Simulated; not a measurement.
## Field-gradient calculation of Cd3P2

Cd3P2 (Pn-3m, 10 atoms in the cell), computed with DFT, PBE, plane waves, PAW, no spin polarisation.

Figures and captions count atoms from 1; the log counts them from 0 in places.

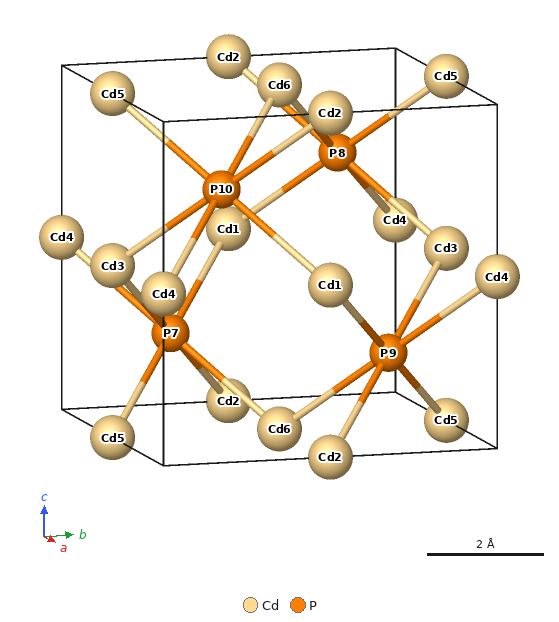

The structure as given in the input (ball-and-stick view of the cell of the calculation, seen slightly off an axis; atoms are numbered from 1 in the order of the input).

Summary

| quantity | value |
| --- | --- |
| outcome | converged |
| space group (tolerance 0.01 Å) | Pn-3m (224) |
| electrons treated | 140 |
| free energy | −52547.9086 eV |
| Fermi energy | 10.453 eV |
| pressure | 6.36 GPa |
| field gradient V_zz (10²¹ V/m²) | Cd −2.64, Cd −2.64, Cd −2.64, Cd −2.64, Cd −2.64, Cd −2.64, P −8.07, P −8.07 (the first 8 of 10 sites) |
| largest force (length of the vector) | under 0.001 eV/Å |
| hardware | 1 thread of Arm Neoverse V2, 24 GiB of memory available, shared host |
| wall time | 25 s |
| peak memory | 0.63 GiB |

Notes

Settings chosen away from the usual ones: kpoints.mp_grid.grid = [6, 6, 6]. Warnings of the run: the field gradients leave out spin–orbit coupling. The cell is under a pressure of 6.4 GPa at this level, so it is not at its equilibrium volume.

The input
```yaml
crystal:
  lattice:
    - [6.06, 0.0, 0.0]
    - [0.0, 6.06, 0.0]
    - [0.0, 0.0, 6.06]
  atoms:
    - { symbol: Cd, position: [0.0, 0.5, 0.5] }
    - { symbol: Cd, position: [0.0, 0.5, 0.0] }
    - { symbol: Cd, position: [0.5, 0.0, 0.5] }
    - { symbol: Cd, position: [0.0, 0.0, 0.5] }
    - { symbol: Cd, position: [0.5, 0.0, 0.0] }
    - { symbol: Cd, position: [0.5, 0.5, 0.0] }
    - { symbol: P, position: [0.25, 0.25, 0.25] }
    - { symbol: P, position: [0.25, 0.75, 0.75] }
    - { symbol: P, position: [0.75, 0.75, 0.25] }
    - { symbol: P, position: [0.75, 0.25, 0.75] }
kpoints:
  mp_grid: { grid: [6, 6, 6] }
scf:
  occupations: { method: fermi_dirac, width: 0.02 }
hamiltonian:
  xc: pbe
  pseudopotentials: { kind: paw }
output:
  forces: true
  stress: true
  populations: true
  efg: { contact_densities: true }
```

Launch command:
```bash
dft run input.yaml --threads 1 --pin off --max-ram 3072MiB --backend cpu --events-out ev --progress --plain --runs-dir out
```

The program's output
```
Cd: output.efg is read without spin–orbit coupling, which moves field gradients at and beside such atoms by some per cent and up to a factor of two; PAW files take it under magnetization.noncollinear and magnetization.spin_orbit
Engine: dft, aarch64-unknown-linux-gnu
Pseudopotentials: kind: paw
Pseudopotential: Cd, paw, valence charge 20, recommended cutoff 420 eV (normal), Cd.paw
Pseudopotential: P, paw, valence charge 5, recommended cutoff 420 eV (normal), P.paw
Functional definition: PBE
  parameter kappa = 0.804
  parameter beta = 0.06672455060314922
  exchange = pbe_x(kappa = kappa, mu = beta*pi^2/3)
  correlation = pbe_c(beta = beta)
Crystal: 10 atoms, lattice volume = 222.545 Å³
Basis set: ecut = 420 eV, 4385 PW (Γ), exchange–correlation on 90×90×90 points (8 copies of the dense FFT grid, shifted against one another)
Bands: 84, of which v1, the nominal top of the filled ones, is band 70 counted from 1 (69 counted from 0)
Symmetry: 48 space group operations
Space group: Pn-3m (ITA 224), of the structure as read, at distance tolerance 6.1e-5 Å
k-points: 20 of 216
Non-local potential: Cd, projectors of the file, l = 0: 3, l = 1: 2, l = 2: 2, l = 3: 1
Non-local potential: P, projectors of the file, l = 0: 2, l = 1: 2, l = 2: 2
PAW form: soft (Blöchl's): semilocal exchange-correlation on the pseudo side does not see the compensation charge
PAW one-centre angular grid: Cd, 590 points (default); XC on 64 Gauss nodes
PAW one-centre angular grid: P, 110 points (default); XC on 64 Gauss nodes
Initial density: superposition of atomic densities (neutral atoms: chi_scale 0, normalization atom), corrected by the library's trained network
Initial wavefunctions: pseudopotential atomic-orbital guess
Functional: x = pbe(κ = 0.804, μ = 0.2195149727645171), c = pbe(β = 0.06672455060314922)
SCF iter   1: F=—  HF=-52547.910031 eV  |F-HF|=—  |Δ(HF+E_count)|=         —  Δρ=2.06e-3  dr2=1.24e-2  ethr=1.77e-3  ⟨swp⟩=6.9  Hψ=7089  notcnv=0  defer=11
preconditioner: auto → Resta (q_TF=auto, 2.525 Å⁻¹)  ε∞=5.5  [insulator: Δε(μ)=0.116 eV  Ē_g=11.230 eV  σ=0.020 eV  W_gap=0.74  n_scr=56 (ndim 8)  ℏωp=23.9 eV  f_vac=0.099  D(μ)=1.07/eV (n_scr^D=0)  ε∞_Penn≈5.5]
SCF iter   2: F=—  HF=-52547.909086 eV  |F-HF|=—  |Δ(HF+E_count)|=   9.45e-4  Δρ=1.11e-3  dr2=4.18e-3  ethr=8.82e-6  ⟨swp⟩=2.0  Hψ=2735  notcnv=0  defer=131
SCF iter   3: F=—  HF=-52547.908537 eV  |F-HF|=—  |Δ(HF+E_count)|=   5.49e-4  Δρ=2.64e-4  dr2=4.84e-4  ethr=2.99e-6  ⟨swp⟩=2.0  Hψ=2514  notcnv=0  defer=131
SCF iter   4: F=—  HF=-52547.908582 eV  |F-HF|=—  |Δ(HF+E_count)|=   4.50e-5  Δρ=1.37e-4  dr2=8.44e-5  ethr=3.46e-7  ⟨swp⟩=2.0  Hψ=2421  notcnv=0  defer=131
SCF iter   5: F=—  HF=-52547.908559 eV  |F-HF|=—  |Δ(HF+E_count)|=   2.32e-5  Δρ=6.40e-5  dr2=8.34e-6  ethr=6.03e-8  ⟨swp⟩=2.0  Hψ=2463  notcnv=0  defer=131
SCF iter   6: F=—  HF=-52547.908558 eV  |F-HF|=—  |Δ(HF+E_count)|=   5.17e-7  Δρ=2.16e-5  dr2=1.55e-6  ethr=5.96e-9  ⟨swp⟩=2.0  Hψ=2417  notcnv=0  defer=131
SCF iter   7: F=-52547.908559 eV  HF=-52547.908559 eV  |F-HF|=7.13e-8  |Δ(HF+E_count)|=   6.51e-7  Δρ=3.81e-6  dr2=2.85e-8  ethr=7.14e-11  ⟨swp⟩=10.6  Hψ=8839  notcnv=0
SCF 1 converged in 7 iterations: F = -52547.908559 eV  dr2 = 2.85e-8
  greatest PAW one-centre occupation: 1.000 electrons in one spin orbital (limit 2), on the Cd atom at site 4 (counted from 0), in its partial waves of l = 0
```

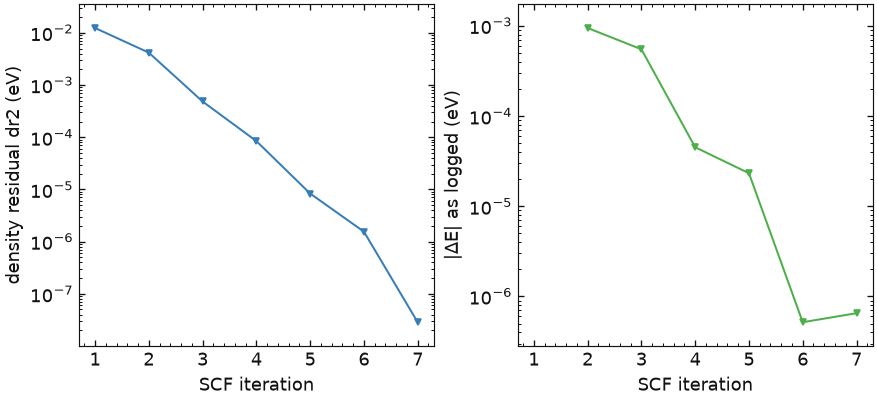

Convergence of the self-consistent field: density residual dr2 and size of the energy change against the SCF iteration. The residual falls at every step.

```
SCF converged after 7 iterations
Free energy (F): -52547.908559 eV
Harris-Foulkes:  -52547.908559 eV  (|F-HF|=7.13e-8)
Internal energy: -52547.907257 eV  (E = F + TS)
E sigma→0 (E₀):  -52547.907908 eV
Entropy (-TS):   -0.001302 eV (-0.130 meV/atom)
Fermi energy:    10.452635 eV
--- Per-component energies (eV) ---
  E_band       = -2773.897433
  E_kinetic    = 3313.715149
  E_local      = -22776.954346  (includes V_loc(G=0)·N_el)
  E_nonlocal   = 333.756426
  E_hartree    = 10598.526604
  E_xc         = -1310.062622
  E_vxc        = -1577.989896  (∫ρ·V_xc dr)
  E_paw        = -26772.768303  (= ΣΔE_a)
  E_vpaw       = -3263.484978  (= ΣTr[D̂ρ^β])
  E_aug_tail   = 0.000088  (compensation charges beyond the density's cutoff)
  E_ewald      = -15934.120252
  E_smearing   = -0.001302  (= −TS)
  E_closure    = -0.000000  (closes the sum)
  Σ components = -52547.908559   (vs F -52547.908559, Δ=0.00e0)
--- Forces (eV/Å), atoms counted from 1 ---
  atom   1  Cd     0.00000000    -0.00000000    -0.00000000
  atom   2  Cd    -0.00000000     0.00000000    -0.00000000
  atom   3  Cd     0.00000000    -0.00000000     0.00000000
  atom   4  Cd     0.00000000     0.00000000     0.00000000
  atom   5  Cd    -0.00000000    -0.00000000     0.00000000
  atom   6  Cd    -0.00000000     0.00000000    -0.00000000
  atom   7  P      0.00000000    -0.00000000     0.00000000
  atom   8  P      0.00000000    -0.00000000     0.00000000
  atom   9  P      0.00000000    -0.00000000     0.00000000
  atom  10  P      0.00000000    -0.00000000    -0.00000000
  max |Σ_I F_I| component: 3.47e-18 eV/Å
--- Stress (GPa, compression-positive) ---
        6.363029      -0.000000       0.000000
       -0.000000       6.363029      -0.000000
        0.000000       0.000000       6.363029
  P = ⅓ Tr σ = 6.3630 GPa (63.630 kbar)
--- PAW observables at the nuclei: V_zz in 10²¹ V/m², potentials from the cell's mean, atoms counted from 1 ---
  atom   1  Cd V_zz =    -2.644985   η = 0.0000   by run symmetry: allowed
            electrostatic potential = -7706.182862 V   contact ρ = 1035923.722798 e/Å³
  atom   2  Cd V_zz =    -2.644985   η = 0.0000   by run symmetry: allowed
            electrostatic potential = -7706.182862 V   contact ρ = 1035923.722798 e/Å³
  atom   3  Cd V_zz =    -2.644985   η = 0.0000   by run symmetry: allowed
            electrostatic potential = -7706.182862 V   contact ρ = 1035923.722798 e/Å³
  atom   4  Cd V_zz =    -2.644985   η = 0.0000   by run symmetry: allowed
            electrostatic potential = -7706.182862 V   contact ρ = 1035923.722798 e/Å³
  atom   5  Cd V_zz =    -2.644985   η = 0.0000   by run symmetry: allowed
            electrostatic potential = -7706.182862 V   contact ρ = 1035923.722798 e/Å³
  atom   6  Cd V_zz =    -2.644985   η = 0.0000   by run symmetry: allowed
            electrostatic potential = -7706.182862 V   contact ρ = 1035923.722798 e/Å³
  atom   7  P  V_zz =    -8.068096   η = 0.0000   by run symmetry: allowed
            electrostatic potential = -1497.113142 V   contact ρ = 16021.411201 e/Å³
  atom   8  P  V_zz =    -8.068096   η = 0.0000   by run symmetry: allowed
            electrostatic potential = -1497.113142 V   contact ρ = 16021.411201 e/Å³
  atom   9  P  V_zz =    -8.068096   η = 0.0000   by run symmetry: allowed
            electrostatic potential = -1497.113142 V   contact ρ = 16021.411201 e/Å³
  atom  10  P  V_zz =    -8.068096   η = 0.0000   by run symmetry: allowed
            electrostatic potential = -1497.113142 V   contact ρ = 16021.411201 e/Å³
--- Band table (eV; the first three rows and the last of 20) ---
  k-point 0: bands = ["-92.5481", "-92.5473", "-92.5473", "-92.5457", "-92.5457", "-92.5450", "-53.6519", "-53.6519", "-53.6519", "-53.6518", "-53.6518", "-53.6518", "-53.6226", "-53.6226", "-53.6226", "-53.6226", "-53.6226", "-53.6226", "-53.5564", "-53.5564", "-53.5564", "-53.5564", "-53.5564", "-53.5564", "-1.3576", "-0.7304", "-0.7304", "-0.7304", "0.7306", "0.7505", "0.7505", "0.8072", "0.8072", "0.8072", "0.8265", "0.8265", "1.3329", "1.4021", "1.4021", "1.4021", "1.5510", "1.5713", "1.5713", "1.5713", "1.7379", "1.7379", "1.7379", "1.7647", "1.7647", "1.7647", "1.8918", "1.8918", "1.9923", "1.9923", "2.2536", "2.4865", "2.4865", "2.4865", "4.7548", "4.7548", "7.0657", "7.0657", "7.0657", "7.4985", "8.3663", "8.3663", "8.3663", "10.0000", "10.3632", "10.3632", "10.5483", "10.5483", "10.5483", "11.5855", "11.5855", "11.5855", "14.1674", "14.1674", "14.1674", "15.1229", "17.0078", "17.2253", "17.2253", "18.6937"]
  k-point 1: bands = ["-92.5480", "-92.5474", "-92.5472", "-92.5459", "-92.5457", "-92.5450", "-53.6519", "-53.6519", "-53.6518", "-53.6518", "-53.6499", "-53.6499", "-53.6246", "-53.6246", "-53.6226", "-53.6226", "-53.6226", "-53.6226", "-53.5564", "-53.5564", "-53.5564", "-53.5564", "-53.5564", "-53.5564", "-1.3032", "-0.7562", "-0.7236", "-0.7236", "0.7438", "0.7512", "0.7634", "0.8221", "0.8422", "0.8422", "0.8558", "0.8969", "1.3459", "1.3459", "1.3532", "1.4096", "1.5562", "1.5562", "1.5589", "1.5625", "1.7195", "1.7195", "1.7294", "1.7400", "1.7400", "1.7641", "1.8640", "1.8787", "1.9448", "1.9958", "2.1977", "2.2538", "2.5776", "2.5776", "4.8224", "5.0675", "6.6740", "7.0379", "7.0379", "7.5771", "8.0005", "8.3348", "8.3348", "9.4438", "10.2683", "10.2683", "10.6855", "10.9876", "11.2116", "11.7353", "12.0446", "12.0446", "13.7646", "14.4309", "14.4309", "15.3341", "16.7084", "16.8523", "17.5156", "17.5737"]
  k-point 2: bands = ["-92.5479", "-92.5475", "-92.5469", "-92.5461", "-92.5456", "-92.5452", "-53.6519", "-53.6519", "-53.6518", "-53.6518", "-53.6446", "-53.6445", "-53.6300", "-53.6299", "-53.6226", "-53.6226", "-53.6226", "-53.6226", "-53.5565", "-53.5565", "-53.5564", "-53.5564", "-53.5564", "-53.5564", "-1.1606", "-0.8400", "-0.7098", "-0.7098", "0.7518", "0.7526", "0.7742", "0.8087", "0.9360", "0.9360", "1.0295", "1.1143", "1.2232", "1.2232", "1.4155", "1.4254", "1.5080", "1.5080", "1.5419", "1.5615", "1.6455", "1.6957", "1.6957", "1.7038", "1.7038", "1.7411", "1.7626", "1.8471", "1.8515", "1.8737", "2.0072", "2.0917", "2.7422", "2.7422", "5.0346", "5.7414", "5.9885", "6.9193", "6.9193", "7.2862", "7.8170", "8.4613", "8.4613", "8.7761", "9.7226", "9.7226", "11.3105", "12.0456", "12.0885", "12.3440", "13.0901", "13.1028", "13.1028", "15.0196", "15.0196", "15.4738", "15.8329", "16.0574", "16.0574", "16.0954"]
  k-point 19: bands = ["-92.5465", "-92.5465", "-92.5465", "-92.5465", "-92.5465", "-92.5465", "-53.6374", "-53.6374", "-53.6374", "-53.6373", "-53.6373", "-53.6373", "-53.6372", "-53.6372", "-53.6372", "-53.6371", "-53.6371", "-53.6371", "-53.5567", "-53.5565", "-53.5564", "-53.5564", "-53.5563", "-53.5563", "-0.7874", "-0.7819", "-0.7819", "-0.7819", "1.0707", "1.0707", "1.0707", "1.1269", "1.1269", "1.3235", "1.3235", "1.3235", "1.3849", "1.3849", "1.3849", "1.3890", "1.4055", "1.4055", "1.4705", "1.4705", "1.4705", "1.5167", "1.5167", "1.5167", "1.5519", "1.5519", "1.5519", "1.5554", "1.5554", "1.5554", "2.2829", "2.2829", "2.2829", "2.9080", "4.0240", "4.0240", "4.0240", "6.6854", "9.1606", "9.1606", "9.2405", "9.2405", "9.2405", "10.1026", "10.1026", "10.1026", "10.1489", "10.1489", "10.1489", "13.7729", "13.7729", "13.7729", "14.0790", "14.0790", "14.5268", "15.9720", "15.9720", "15.9720", "16.4887", "16.4887"]
--- Löwdin populations: 10 sites ---
  site symbol       q [e]
     0     Cd     18.8207
     1     Cd     18.8207
     2     Cd     18.8207
     3     Cd     18.8207
     4     Cd     18.8207
     5     Cd     18.8207
     6      P      6.4413
     7      P      6.4413
     8      P      6.4413
     9      P      6.4413
  spilling = 0.009361 (of n_electrons = 140.000000)
```
